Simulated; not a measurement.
# SiGeP (quartet): relaxing a cheap start

Where does this start of SiGeP (quartet) end when it is relaxed?

Computed with an electronic-structure code, Gaussian basis. Level: UKS PBE0/def2-TZVP.

**1. The system as given**

3 atoms, charge 0, spin multiplicity 4.

Atoms are counted from 1 here; the program's logs count them from 0.

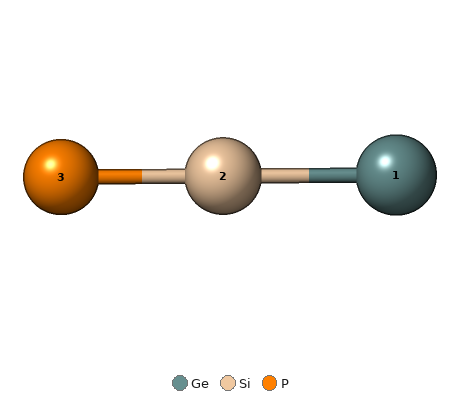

As it starts; germanium teal, silicon light orange, phosphorus orange; atoms are numbered from 1 in the order of the file.

As a file:

```xyz
3
GePSi
Ge    0.0000    0.0000   -2.2146
Si    0.0000    0.0000    0.0489
P     0.0000    0.0000    2.1657
```

The start was built by rule and, where that kept it together, relaxed with GFN2-xTB. Sticks and bond lists go by distance. No spin-orbit coupling is included. 

**2. The run**

in.yaml

```yaml
crystal:
  periodic: [false, false, false]
  atoms:
    - {symbol: Ge, position_ang: [0.000000, 0.000000, -2.214571]}
    - {symbol: Si, position_ang: [0.000000, 0.000000, 0.048901]}
    - {symbol: P, position_ang: [0.000000, 0.000000, 2.165669]}
basis:
  gaussian: {orbitals: def2-TZVP}
magnetization: {spin_polarized: true, initial_magnetization: 3}
hamiltonian: {xc: pbe0}
relax: {f_tol: 0.004, max_steps: 80}
```

On the command line:

```bash
$ dft run in.yaml --threads 1 --pin off --events-out ev --progress --plain --max-ram 2176MiB
```

Log:

```text
Functional definition: PBE0
  name "PBE0"
  cite "Adamo & Barone, J. Chem. Phys. 110, 6158 (1999) doi:10.1063/1.478522"
  cite "Perdew, Burke & Ernzerhof, Phys. Rev. Lett. 77, 3865 (1996) doi:10.1103/PhysRevLett.77.3865"
  parent pbe
  parameter a = 0.25
  parameter kappa = 0.804
  parameter beta = 0.06672455060314922
  exchange = (1 - a)*pbe_x(kappa = kappa, mu = beta*pi^2/3) + a*exact_x
  correlation = pbe_c(beta = beta)
951 factors; their error is unknown
mean field evaluation 1: about -73666.5010 eV, gradient 1.3e1 eV
mean field evaluation 2: about -73662.8496 eV, gradient 2.5e1 eV
mean field evaluation 4: about -73667.5275 eV, gradient 2.3e0 eV
mean field evaluation 8: about -73667.5783 eV, gradient 1.1e-1 eV
mean field evaluation 16: about -73667.8948 eV, gradient 7.2e-4 eV
mean field -73667.89477536 eV, -2707.2451991021 hartree, gradient 2.0e-5 eV, S^2 3.786472; 1 other end points of the search recorded, 0 dependent functions left out
the calculation of the forces begins
reference -73667.89479866 eV, -2707.2451999583 hartree; 32, 29 occupied and 90, 93 virtual orbitals, 951 factors
relax step   1: F+E_penalty+E_count = -73667.89477536 eV  Δ(F+E_penalty+E_count) = +0.000e0 eV  max|allowed force component| = 5.793e-1 eV/Å  Δτ_max = 0.0000 Å  (53 SCF iters, accepted)
these checks for a lower state are left out or cut short: starts, cluster_reference, orbital_swaps, neighbouring_geometries, increment
951 factors; their error is unknown
mean field evaluation 32: about -73667.9021 eV, gradient 7.0e-5 eV
mean field -73667.90205797 eV, -2707.2454667328 hartree, gradient 4.0e-5 eV, S^2 3.784373; 0 other end points of the search recorded, 0 dependent functions left out
the calculation of the forces begins
reference -73667.90208133 eV, -2707.2454675915 hartree; 32, 29 occupied and 90, 93 virtual orbitals, 951 factors
relax step   2: F+E_penalty+E_count = -73667.90205797 eV  Δ(F+E_penalty+E_count) = -7.283e-3 eV  max|allowed force component| = 1.635e-1 eV/Å  Δτ_max = 0.0134 Å  (44 SCF iters, accepted)
these checks for a lower state are left out or cut short: starts, cluster_reference, orbital_swaps, neighbouring_geometries, increment
951 factors; their error is unknown
mean field -73667.90264943 eV, -2707.2454884687 hartree, gradient 4.0e-5 eV, S^2 3.783406; 0 other end points of the search recorded, 0 dependent functions left out
the calculation of the forces begins
reference -73667.90267282 eV, -2707.2454893282 hartree; 32, 29 occupied and 90, 93 virtual orbitals, 951 factors
relax step   3: F+E_penalty+E_count = -73667.90264943 eV  Δ(F+E_penalty+E_count) = -5.915e-4 eV  max|allowed force component| = 9.268e-3 eV/Å  Δτ_max = 0.0047 Å  (41 SCF iters, accepted)
these checks for a lower state are left out or cut short: starts, cluster_reference, orbital_swaps, neighbouring_geometries, increment
951 factors; their error is unknown
mean field -73667.90265255 eV, -2707.2454885833 hartree, gradient 1.4e-5 eV, S^2 3.783473; 0 other end points of the search recorded, 0 dependent functions left out
the calculation of the forces begins
reference -73667.90267594 eV, -2707.2454894429 hartree; 32, 29 occupied and 90, 93 virtual orbitals, 951 factors
relax step   4: F+E_penalty+E_count = -73667.90265255 eV  Δ(F+E_penalty+E_count) = -3.119e-6 eV  max|allowed force component| = 2.179e-3 eV/Å  Δτ_max = 0.0006 Å  (33 SCF iters, accepted)
951 factors; their error is unknown
mean field evaluation 64: about -73667.9027 eV, gradient 2.1e-3 eV
mean field -73667.90265255 eV, -2707.2454885833 hartree, gradient 1.4e-5 eV, S^2 3.783473; 2 other end points of the search recorded, 0 dependent functions left out
the calculation of the forces begins
reference -73667.90267594 eV, -2707.2454894429 hartree; 32, 29 occupied and 90, 93 virtual orbitals, 951 factors
Total energy: -73667.90267594 eV, -2707.2454894429 hartree
Atom 0 at     0.000000     0.000000    -2.232524 Å, force    -0.000000    -0.000000     0.001202 eV/Å
Atom 1 at    -0.000000    -0.000000     0.065410 Å, force     0.000000    -0.000000     0.000976 eV/Å
Atom 2 at     0.000000     0.000000     2.167113 Å, force    -0.000000     0.000000    -0.002179 eV/Å
Dipole moment:    -0.000000     0.000000    -0.194228 e Å
```

Wall time 32 s (1 thread of Arm Neoverse V2, shared host); peak memory 0.33 GiB.

Energy and force along the way:

| step | energy from step 1 (eV) | largest force component (eV/Å) |
| --- | --- | --- |
| 1 | 0.0000 | 0.5793 |
| 2 | -0.0073 | 0.1635 |
| 3 | -0.0079 | 0.0093 |
| 4 | -0.0079 | 0.0022 |

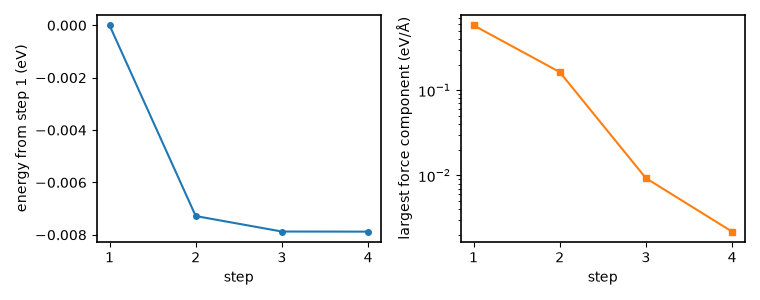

Energy and largest force along the relaxation.

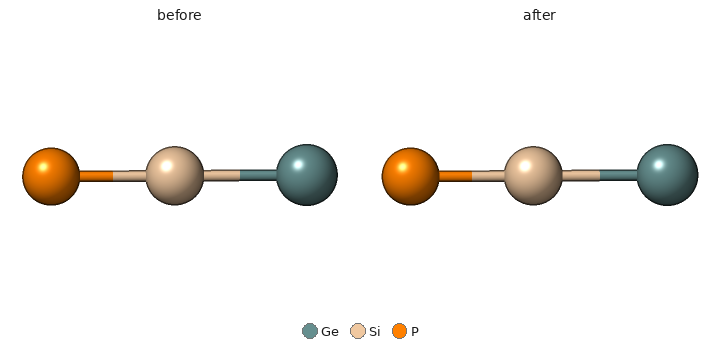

The geometry before (left) and after (right).

Bonds that changed most:

| bond | before (Å) | after (Å) | change (Å) |
| --- | --- | --- | --- |
| Ge1–Si2 | 2.263 | 2.298 | +0.034 |
| Si2–P3 | 2.117 | 2.102 | -0.015 |

Mulliken charges at the end point, from the report:

| atom | value (e) |
| --- | --- |
| Ge1 | -0.05 |
| Si2 | 0.21 |
| P3 | -0.16 |

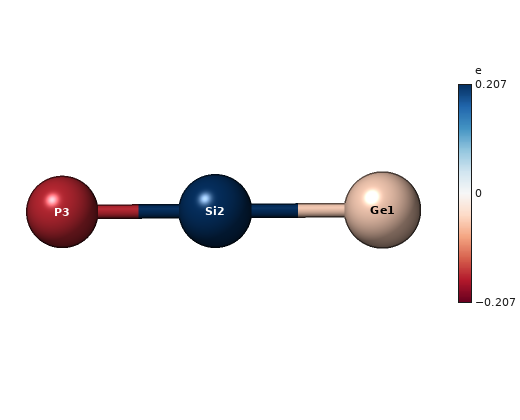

Mulliken charges at the end point, from the report, as colours on the atoms.

At the end: Bond lengths: Ge1–Si2 2.298 Å, Si2–P3 2.102 Å. Angles: Ge1–Si2–P3 180.0°.

**3. What came out**

| quantity | value |
| --- | --- |
| steps | 4 |
| energy gained | 0.008 eV |
| shift from the start (rms) | 0.014 Å |
| total energy | -73667.9027 eV |
| dipole moment | 0.93 D |
| ⟨S²⟩ | 3.783 |

In words: The bonds of the start are those of the end. Ge1–Si2 went from 2.263 to 2.298 Å. No vibrations were run, so this is a stationary point, not a proven minimum, and this spin need not be the ground state's.
